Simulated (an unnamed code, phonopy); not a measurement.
# AlP: highest at Gamma without the LO-TO term against volume, fitted and tested on a withheld row

The database entry behind the starting cell differs from later determinations by our own check (0.1 to 0.3 % short, probably kX units), so it need not match the best structure at ambient conditions.

System: AlP, 1 Al and 1 P in the cell, space group F-43m. From the study “Grüneisen parameters and expansion of AlP (F-43m)”.

Method: DFT PBE, scalar-relativistic, plane waves, PAW (unnamed code). Settings shared by all rows: cutoff 420 eV. The log warns that the k-mesh is coarse for the response calculation and asks for a check on a denser one.

Results; the value marked ? is withheld:

```
volume (Å³/atom)  highest at Gamma without the LO-TO term (cm⁻¹)
          20.259                                          442.51
          20.572                                               ?
          20.885                                          426.59
          21.198                                          418.98
          21.512                                          411.59
          21.929                                          402.06
```

**Question.** Fit the rows given and predict the highest at Gamma without the LO-TO term at volume = 20.572 Å³/atom.

**Law.** A mode with a constant Grüneisen parameter γ obeys ln ω = const − γ ln V, a straight line in u = ln(V/21.198). In symbols, ln ω = c0 + c1 u, with highest at Gamma without the LO-TO term in cm⁻¹.

**Fit.** Least squares on 5 rows: the means are -0.0023154 for u and 6.04054 for ln ω; the sums about the means are Sxx = 0.00361293 and Sxy = -0.00437293. So c1 = Sxy/Sxx = -1.2104 and c0 = 6.04054 − c1 × (-0.0023154) = 6.03774.

```
volume (Å³/atom)          u    ln ω  computed      fit  computed − fit
          20.259  -0.045308  6.0925    442.51  442.562          -0.052
          20.885  -0.014876  6.0558    426.59  426.557           0.033
          21.198          0  6.0378    418.98  418.945           0.035
          21.512   0.014704  6.0200    411.59  411.555           0.035
          21.929   0.033903  5.9966    402.06  402.101          -0.041
```

The slope gives γ = −c1 = 1.21: the frequency falls as the cell expands.

**Prediction.** At volume = 20.572 Å³/atom, u = -0.029976, the fit gives ln ω = 6.0740, so the law predicts 434.425 cm⁻¹. The computed value is 434.43 cm⁻¹, within one unit of its last digit of the prediction. The row lies between fitted rows, so this is an interpolation.

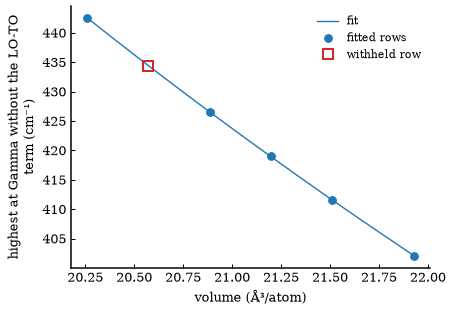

The rows, the fitted law and the withheld row.

Wall times in the study that this comes from, which may hold more runs than are used here (unnamed code, PBE, AlP, 2 atoms, cutoff 420 eV), all on 2 threads of Intel Xeon Platinum 8375C at 2.90GHz (Ice Lake), shared host:

| run | k-mesh | q-mesh | runs | wall time |
| --- | --- | --- | --- | --- |
| SCF | 6×6×6 | – | 1 | 1.2 s |
| cell relaxation | 8×8×8 | – | 2 | 7 s each |
| DFPT phonons | 8×8×8 | 4×4×4 | 6 | 1.7 to 2.3 min each |
| SCF | 8×8×8 | – | 5 | 1.1 to 1.6 s each |

[Logs are printed without paths, hosts, clocks, repeated set-up lines and the standing remarks that a program may print on its own settings, such as how far it seeks lower states.]

[Hosts, paths, dates, database ids (printed as entryN), source tags and the programs' standing remarks are cut or masked in the printed files.]

[A step with changed settings may run another functional than the one named; its input shows which.]
